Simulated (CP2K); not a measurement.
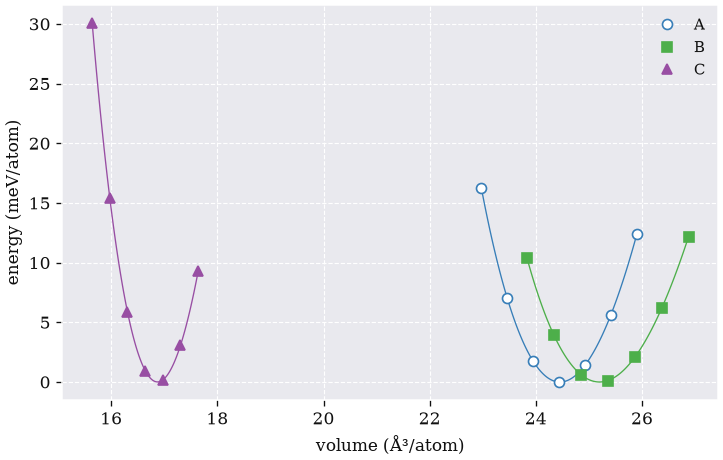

The picture above shows the energy against volume, with one curve for each compound, for Al₃Au, Cd₃Se and CuSn₃ (all in space group I4/mmm (No. 139)). The labels are replaced by letters.

Method: DFT in Gaussian orbitals with a plane-wave density, no spin polarisation; energies at scaled volumes of the given cell, shape and fractions fixed, counted from the fit's minimum, third-order Birch-Murnaghan fit (CP2K 2026.2). Level: PBE.

```tsv
setting	value
occupations	Fermi–Dirac
smearing width	0.05 eV
potentials	GTH PBE with UZH TZVP basis
```

Question: Which letter stands for which compound?

Answer: A: CuSn3; B: Cd3Se; C: Al3Au.

Note: spin-orbit coupling left out, heavy elements (Al3Au); shape and atomic fractions are frozen while scaling, which makes layered, chain and framework solids too stiff.

Cost: 3 timed runs behind this (PBE equation of state; inputs of 4 atoms) took 5.5 to 9.9 min of wall time each, on 3 threads of various Arm Neoverse and Intel Xeon processors. The hosts were shared with other jobs.
